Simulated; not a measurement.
# Charge state 0 of Si_P in KPF6 (R-3), part 2 of 3

Wanted: the geometry of Si_P at charge 0 in KPF6 (R-3), and the states that it brings. We take a cell of 64 host atoms with 1 P taken out and 1 Si put in.

Plane-wave PAW DFT, PBEsol and LDA; relaxation and single points of a defect supercell.

So far: Starting point; Relaxation, PBEsol.

## Step 2: Relaxation, PBEsol (continued)

Level of this step: plane-wave PAW DFT, PBEsol; relaxation of all atoms of a defect supercell.

Step by step:

```
step  energy less that of the first step (eV)  largest force component (eV/Å)
   1                                   0.0000                          2.3443
   2                                  -0.4273                          1.6272
   3                                  -0.7562                          0.0896
   4                                  -0.7627                          0.0417
   5                                  -0.7640                          0.0052
   6                                  -0.7640                          0.0052
   7                                  -0.7644                          0.0130
   8                                  -0.7648                          0.0122
   9                                  -0.7649                          0.0089
  10                                  -0.7649                          0.0089
```

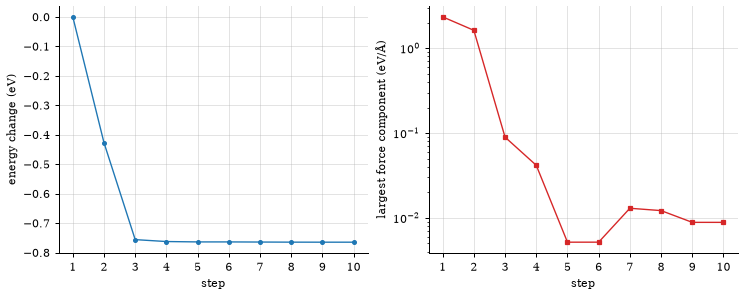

Energy and largest force along the relaxation.

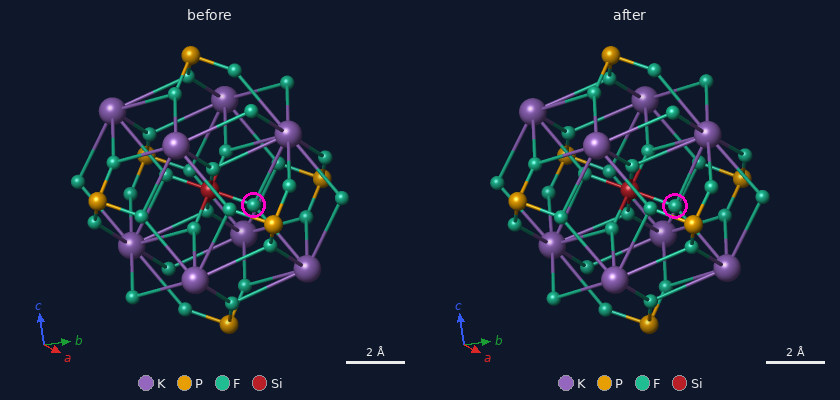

Before and after: the atoms that start within 5 Å of the centre. F52, which moves most, is ringed if it is among them.

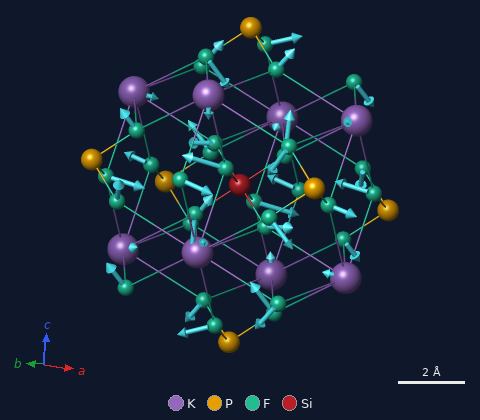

Displacements in the relaxation from the typed sites near the centre, exaggerated, the mean shift taken out; the longest in the cell stands for 0.11 Å.

The atoms that moved most (Å, from the sites as typed, ahead of the random displacement, the mean shift of all atoms taken out):

| atom | dx | dy | dz | length |
| --- | --- | --- | --- | --- |
| F52 | 0.082 | 0.056 | 0.043 | 0.108 |
| F37 | 0.088 | -0.041 | -0.043 | 0.107 |
| F23 | -0.006 | 0.097 | -0.042 | 0.106 |
| F32 | -0.085 | 0.044 | 0.044 | 0.106 |
| F43 | 0.009 | -0.095 | 0.043 | 0.105 |
| F14 | -0.079 | -0.054 | -0.042 | 0.105 |
| F31 | 0.038 | 0.088 | 0.011 | 0.097 |
| F53 | 0.057 | -0.077 | 0.012 | 0.096 |

The largest force component ends at 0.0089 eV/Å, within the tolerance of 0.01 eV/Å. The energy fell by 0.76 eV, counted from the randomly displaced start.

Neighbours of Si58 at the end:

| atom | distance (Å) |
| --- | --- |
| F37 | 1.693 |
| F43 | 1.693 |
| F14 | 1.693 |
| F52 | 1.693 |
| F23 | 1.693 |
| F32 | 1.693 |
| K1 | 3.511 |
| K57 | 3.511 |

## Step 3: Single point

This run also reports how far each state near the gap is spread, and the spin density at the nuclei.

The input, q0_M1.point/input.yaml:

```yaml
crystal:
  checkpoint: "../q0_M1.relax.run"
  host: checkpoint
basis:
  ecutwfc: 420
  xc_grid: 2
hamiltonian:
  xc: pbesol
kpoints:
  mp_grid: { grid: [1, 1, 1], shift: [0.25, 0.25, 0.25] }
magnetization:
  spin_polarized: true
  initial_magnetization: 1
  spin_locking: { lock_magnetization: hard }
scf:
  occupations: { method: fixed }
  max_iter: 80
output:
  forces: true
  eigenvalues: true
  charged_corrections:
    epsilon: [1.88, 1.88, 1.92]
    static_epsilon: [7.64, 7.64, 5.17]
    defect_position: [0.5, 0.5, 0.5]
  eigenstates: { localisation: true }
  populations: true
  efg: {}
  band_densities: [{ bands: [v1, v1] }, { bands: [c1, c1] }]
  write_density: true
  write_potential: true
  volumetric_format: npy
checkpoint:
  read: "../q0_M1.relax.run"
  write: "../q0_M1.point.run"
  compress: false
  write_wavefunctions: false
  write_every: 100000
```

Started as:

```sh
dft run input.yaml --threads 2 --pin off --max-ram 3768MiB --backend cpu --events-out ev --progress --plain --runs-dir out
```

Numbers of over 12 decimals in the logs are rounded to 6 here.

What it wrote:

```text
[...]
crystal.checkpoint: the structure is that of <dir>, a `relax` run, at its step 10: its result, under pbesol at a charge of 0 e; 64 atoms read, 0 with a starting moment; crystal.structure_sha256 for this input is
[...]
Crystal: 64 atoms, lattice volume = 872.245 Å³
Basis set: ecut = 420 eV, 17013 PW (Γ), exchange–correlation on 144×144×144 points (8 copies of the dense FFT grid, shifted against one another)
Bands: 288, of which v1, the nominal top of the filled ones, is band 224 counted from 1 (223 counted from 0)
Symmetry: 1 space group operations
[...]
k-points: 1
[...]
Starting moments: Σ|m| = 1 μB on 64 of 64 sites; this step starts from the density that it was given
[...]
SCF iter   1: F=—  HF=-56398.218470 eV  |F-HF|=—  |Δ(HF+E_count)|=         —  Δρ=4.73e-7 (↑2.17e-7 ↓4.73e-7)  dr2=2.37e-9  dr2_m=3.06e-10  M=1.000 μB ∫|m|=1.095 μB  β_m=0.30  ethr=1.67e-12  ⟨swp⟩=3.5  Hψ=1405  notcnv=0
[...]
SCF iter   2: F=-56398.218470 eV  HF=-56398.218470 eV  |F-HF|=1.09e-10  |Δ(HF+E_count)|=  4.51e-10  Δρ=3.94e-7 (↑1.56e-7 ↓3.94e-7)  dr2=1.59e-9  dr2_m=2.26e-10  M=1.000 μB ∫|m|=1.095 μB  ethr=1.00e-12  ⟨swp⟩=7.0  Hψ=2507  notcnv=0
SCF 1 converged in 2 iterations: F = -56398.218470 eV  dr2 = 1.59e-9
[...]
SCF converged after 2 iterations
Magnetization: 1.0000 μB (224.0000 up, 223.0000 down)
Absolute magnetization: 1.0966 μB (∫|ρ↑−ρ↓|, with the PAW one-centre terms)
[...]
Per-site moments (μB) at R_I (Å): [(-0.000280283, 1.184698), (-6.58273194235855e-5, 0.670532), (0.00234542, 0.670130), [... 61 left out ...]
Free energy (F): -56398.218470 eV
[...]
Internal energy: -56398.218470 eV  (E = F + TS)
E sigma→0 (E₀):  -56398.218470 eV
Fermi energy:    0.375955 (↑ 0.375955, ↓ 0.363653) eV
[...]
--- Forces (eV/Å), atoms counted from 1 ---
  atom   1  K      0.00080143    -0.00010512     0.00032817
  atom   2  P     -0.00455638     0.00682624     0.00523947
  [... 11 atoms left out ...]
  atom  14  F      0.00147610     0.00055950    -0.00110082
  [... 8 atoms left out ...]
  atom  23  F      0.00198078    -0.00153017    -0.00018994
  [... 8 atoms left out ...]
  atom  32  F      0.00273078    -0.00049852    -0.00182211
  [... 4 atoms left out ...]
  atom  37  F     -0.00034606    -0.00126743    -0.00039419
  [... 5 atoms left out ...]
  atom  43  F     -0.00103139     0.00028228     0.00006559
  [... 8 atoms left out ...]
  atom  52  F      0.00162379    -0.00279394    -0.00211074
  [... 2 atoms left out ...]
  atom  55  F      0.00490371    -0.00234363     0.00345367
  [... 1 atom left out ...]
  atom  57  K     -0.00095575     0.00149798    -0.00116223
  atom  58  Si    -0.00863295     0.00259817     0.00391283
  [... 6 atoms left out ...]
  max |Σ_I F_I| component: 5.81e-6 eV/Å
--- PAW observables at the nuclei: V_zz in 10²¹ V/m², potentials from the cell's mean, atoms counted from 1 ---
  atom   1  K  V_zz =    -0.322261   η = 0.0262   by run symmetry: allowed
            electrostatic potential = -2063.479062 V   contact ρ = 34664.281644 e/Å³   contact ρ_s (e/Å³): all electrons -0.005864, valence -0.005936
  [... 24 lines on atoms farther from the defect left out ...]
  atom  14  F  V_zz =    -9.050190   η = 0.8379   by run symmetry: allowed
[...]
atom  23  F  V_zz =    -9.061103   η = 0.8336   by run symmetry: allowed
[...]
atom  32  F  V_zz =    -9.065795   η = 0.8304   by run symmetry: allowed
[...]
atom  37  F  V_zz =    -9.043707   η = 0.8399   by run symmetry: allowed
[...]
atom  43  F  V_zz =    -9.055632   η = 0.8358   by run symmetry: allowed
[...]
atom  52  F  V_zz =    -9.071308   η = 0.8288   by run symmetry: allowed
[...]
atom  55  F  V_zz =   +18.617662   η = 0.0467   by run symmetry: allowed
[...]
atom  57  K  V_zz =    -0.320951   η = 0.0058   by run symmetry: allowed
[...]
atom  58  Si V_zz =    -0.136138   η = 0.0079   by run symmetry: allowed
[...]
--- Band table (eV) ---
[...]
--- Löwdin populations: 64 sites ---
  site symbol       q [e]    m [muB]
     0      K      8.1728    -0.0004
     1      P      2.6007    -0.0002
  [... 11 atoms left out ...]
    13      F      7.4311     0.1377
  [... 8 atoms left out ...]
    22      F      7.4310     0.1381
  [... 8 atoms left out ...]
    31      F      7.4308     0.1384
  [... 4 atoms left out ...]
    36      F      7.4311     0.1375
  [... 5 atoms left out ...]
    42      F      7.4309     0.1379
  [... 8 atoms left out ...]
    51      F      7.4306     0.1385
  [... 2 atoms left out ...]
    54      F      7.4490     0.0098
  [... 1 atom left out ...]
    56      K      8.1729    -0.0004
    57     Si      2.1035    -0.0163
  [... 6 atoms left out ...]
  spilling = 0.008250 (of n_electrons = 447.000000)
--- Band densities, each state counted as filled ---
  window                                       electrons  max residual (eV)  cut levels
  bands: [v1, v1]                    1.000000 + 1.000000             1.5e-5           0
  bands: [c1, c1]                    1.000000 + 1.000000             1.2e-5           0
```

Wall time 56 s (2 threads of Arm Neoverse V2, shared host); peak memory 2.4 GiB.

States next to the filling edge at the first k-point, on the run's own zero (eigenstates.tsv). The participation number counts the atoms that a state is spread over, of 64; bands count from 0.

| spin | band | energy (eV) | occupation | participation | largest share on | share |
| --- | --- | --- | --- | --- | --- | --- |
| down | 217 | 0.205 | 1.00 | 26.1 | F47 | 0.07 |
| down | 218 | 0.233 | 1.00 | 21.8 | F3 | 0.07 |
| down | 219 | 0.234 | 1.00 | 21.1 | F62 | 0.07 |
| down | 220 | 0.337 | 1.00 | 6.1 | F32 | 0.23 |
| down | 221 | 0.337 | 1.00 | 6.1 | F23 | 0.20 |
| down | 222 | 0.364 | 1.00 | 20.9 | F12 | 0.08 |
| down | 223 | 0.519 | 0.00 | 9.4 | F32 | 0.13 |
| down | 224 | 8.365 | 0.00 | 59.8 | P18 | 0.03 |
| down | 225 | 8.972 | 0.00 | 36.1 | P26 | 0.07 |
| down | 226 | 8.973 | 0.00 | 36.3 | P50 | 0.07 |
| down | 227 | 9.131 | 0.00 | 28.4 | P2 | 0.11 |
| up | 218 | 0.177 | 1.00 | 8.6 | F47 | 0.19 |
| up | 219 | 0.178 | 1.00 | 8.7 | F12 | 0.17 |
| up | 220 | 0.220 | 1.00 | 19.6 | F3 | 0.09 |
| up | 221 | 0.221 | 1.00 | 19.7 | F62 | 0.07 |
| up | 222 | 0.228 | 1.00 | 21.7 | F12 | 0.08 |
| up | 223 | 0.376 | 1.00 | 26.7 | F12 | 0.07 |
| up | 224 | 8.361 | 0.00 | 60.0 | P18 | 0.03 |
| up | 225 | 8.966 | 0.00 | 36.0 | P26 | 0.07 |
| up | 226 | 8.968 | 0.00 | 36.3 | P50 | 0.07 |
| up | 227 | 9.125 | 0.00 | 28.7 | P2 | 0.11 |
| up | 228 | 9.446 | 0.00 | 26.5 | P34 | 0.10 |

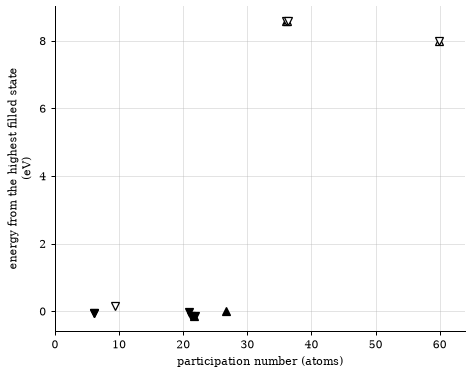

States next to the filling edge at the first k-point: energy against spread. Filled marks are occupied, open marks empty; triangles up and down are the spins.

Under PBEsol at one point at (¼, ¼, ¼), the highest filled state is spin up, spread over 27 of 64 atoms, and the lowest empty one, 0.14 eV above it, is spin down, spread over 9 of 64 atoms.

Valence electrons by atom (Löwdin), nearest atoms first, with the excess over far atoms of the same element, which can also hold differences between inequivalent host sites (the log counts sites from 0):

```
atom  distance from the centre (Å)  electrons  excess
Si58                          0.00      2.103       -
 F52                          1.69      7.431  -0.024
 F23                          1.69      7.431  -0.024
 F37                          1.69      7.431  -0.024
 F32                          1.69      7.431  -0.024
 F43                          1.69      7.431  -0.024
 F14                          1.69      7.431  -0.024
  K1                          3.51      8.173       -
```

The largest moments in the atoms' spheres: F52 0.12, F32 0.12, F23 0.12, F43 0.12, F14 0.12, F37 0.12 μB.

Isotropic hyperfine couplings from the contact spin densities (Fermi contact term with core polarisation, no dipolar part), the largest:

```
atom  isotope  distance from the centre (Å)  contact spin density (e/Å³)  A (MHz)
Si58     29Si                          0.00                       -0.170     22.3
 F52      19F                          1.69                       0.0165     10.3
 F32      19F                          1.69                       0.0165     10.3
 F43      19F                          1.69                       0.0164     10.2
 F23      19F                          1.69                       0.0164     10.2
 F14      19F                          1.69                       0.0164     10.2
 F37      19F                          1.69                       0.0163     10.2
 P42      31P                          4.83                      -0.0156     -4.2
 P26      31P                          4.83                      -0.0155     -4.2
 P50      31P                          4.83                      -0.0154     -4.1
```

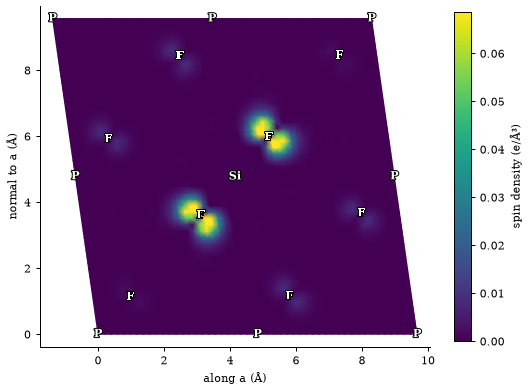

Spin density in the ac plane at fractional y = 0.500, through the centre, with atoms of F and P and Si within 0.45 Å of it.

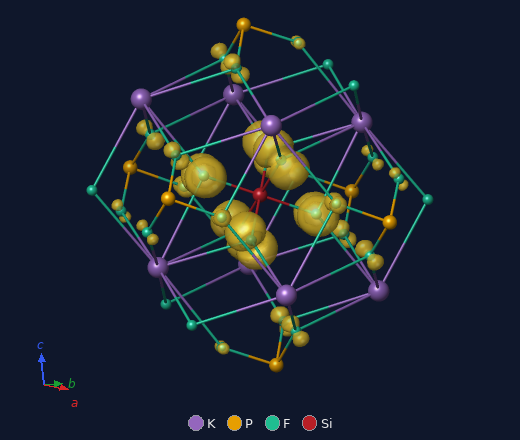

Surface of spin density = 0.017 e/Å³, which holds about 70 % of the integral of its size. Atoms within 5.5 Å of the centre are drawn.

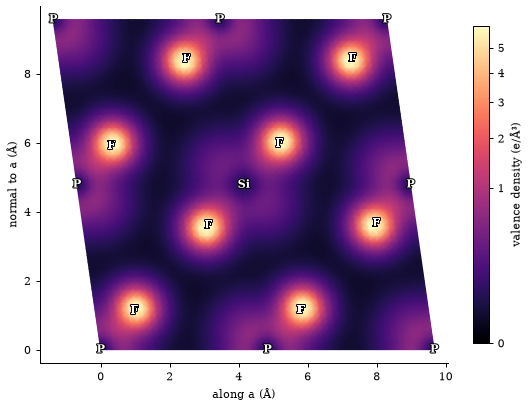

Valence density in the ac plane at fractional y = 0.500, through the centre, with atoms of F and P and Si within 0.45 Å of it. It is the smooth field of the valence electrons, not physical close to the nuclei. The colour scale is stretched toward low values.

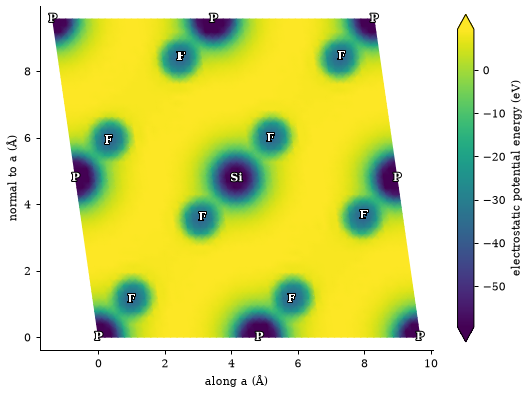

Electrostatic potential energy in the ac plane at fractional y = 0.500, through the centre, with atoms of F and P and Si within 0.45 Å of it. With pseudopotentials it is smooth inside the atoms' cores, unlike the true potential.

## Step 4: Levels and charges at this geometry, LDA

LDA on the same structure is run to see how far the result rests on the functional, though not on the errors that semilocal functionals share. This run also reports how far each state near the gap is spread, and the spin density at the nuclei.

q0_M1.lda/input.yaml, as its differences from q0_M1.point/input.yaml of step 3:

```diff
@@ -7,3 +7,3 @@
 hamiltonian:
-  xc: pbesol
+  xc: lda
 kpoints:
@@ -15,3 +15,3 @@
 scf:
-  occupations: { method: fixed }
+  occupations: { method: fermi_dirac, width: 0.01 }
   max_iter: 80
@@ -32,4 +32,3 @@
 checkpoint:
-  read: "../q0_M1.relax.run"
-  write: "../q0_M1.point.run"
+  write: "../q0_M1.lda.run"
   compress: false
```

What it wrote:

```text
[...]
Crystal: 64 atoms, lattice volume = 872.245 Å³
Basis set: ecut = 420 eV, 17013 PW (Γ), exchange–correlation on 144×144×144 points (8 copies of the dense FFT grid, shifted against one another)
Bands: 288, of which v1, the nominal top of the filled ones, is band 224 counted from 1 (223 counted from 0)
Symmetry: 1 space group operations
[...]
k-points: 1
[...]
Starting moments: Σ|m| = 1 μB on 64 of 64 sites
[...]
SCF iter   1: F=—  HF=-55838.500517 eV  |F-HF|=—  |Δ(HF+E_count)|=         —  Δρ=3.57e-2 (↑3.51e-2 ↓3.57e-2)  dr2=6.50e1  dr2_m=1.01e-1  M=1.000 μB ∫|m|=1.046 μB  β_m=0.30  ethr=3.10e-3  ⟨swp⟩=9.0  Hψ=3318  notcnv=0  defer=48
[...]
--- Band table (eV) ---
[...]
--- Löwdin populations: 64 sites ---
  site symbol       q [e]    m [muB]
     0      K      8.1815    -0.0005
     1      P      2.6126    -0.0002
[...]
13      F      7.4265     0.1353
[...]
22      F      7.4264     0.1357
[...]
31      F      7.4262     0.1360
[...]
36      F      7.4265     0.1352
  [... 5 atoms left out ...]
    42      F      7.4263     0.1355
  [... 8 atoms left out ...]
    51      F      7.4261     0.1361
  [... 2 atoms left out ...]
    54      F      7.4436     0.0103
  [... 1 atom left out ...]
    56      K      8.1815    -0.0005
    57     Si      2.1244    -0.0152
  [... 6 atoms left out ...]
  spilling = 0.008422 (of n_electrons = 447.000000)
--- Band densities, each state counted as filled ---
  window                                       electrons  max residual (eV)  cut levels
  bands: [v1, v1]                    1.000000 + 1.000000             2.9e-6           0
  bands: [c1, c1]                    1.000000 + 1.000000             1.7e-4           0
[key lines of the parts left out:]
SCF converged after 23 iterations
Magnetization: 1.0000 μB (224.0000 up, 223.0000 down)
Free energy (F): -55807.873795 eV
Fermi energy:    0.128465 (↑ 3.940751, ↓ 0.123877) eV
```

Run time: 2.9 min. Hardware: 2 threads; peak memory 2.5 GiB; 5.8 min of CPU time.

Under LDA at one point at (¼, ¼, ¼) the largest force component on this structure is 0.30 eV/Å, so it isn't at rest in these settings.

Under LDA at one point at (¼, ¼, ¼), the highest filled state is spin up, spread over 30 of 64 atoms, and the lowest empty one, 0.14 eV above it, is spin down, spread over 10 of 64 atoms.

The largest moments in the atoms' spheres: F52 0.12, F32 0.12, F23 0.12, F43 0.12, F14 0.12, F37 0.12 μB.

Contact couplings A = (2/3) μ0 ge μB gN μN ρs / (2S h), for each element's most abundant magnetic isotope:

```
atom  isotope  distance from the centre (Å)  contact spin density (e/Å³)  A (MHz)
Si58     29Si                          0.00                       -0.178     23.4
 F52      19F                          1.69                      0.00843      5.3
 F32      19F                          1.69                      0.00838      5.2
 F43      19F                          1.69                      0.00833      5.2
 F23      19F                          1.69                      0.00832      5.2
```

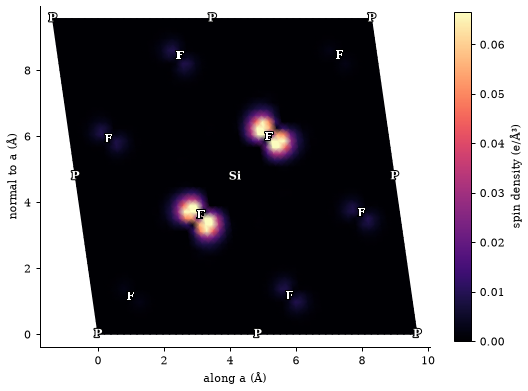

Spin density in the ac plane at fractional y = 0.500, through the centre, with atoms of F and P and Si within 0.45 Å of it.

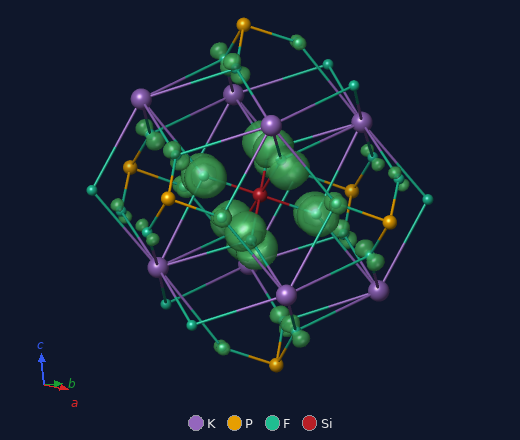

Surface of spin density = 0.016 e/Å³, which holds about 70 % of the integral of its size. Atoms within 5.5 Å of the centre are drawn.

(Part 2 of 3 ends here.)

[Logs are printed without paths, hosts, clocks, repeated set-up lines and the standing remarks that a program may print on its own settings, such as how far it seeks lower states.]

[Hosts, paths, dates, database ids (printed as entryN), source tags and the programs' standing remarks are cut or masked in the printed files.]

[A defect's name tells the site on which it was built; relaxed atoms can leave that site.]

[For some hosts the program warned that the k-mesh of the response run may be too coarse for force constants and the static dielectric constant; such warnings are not shown here.]
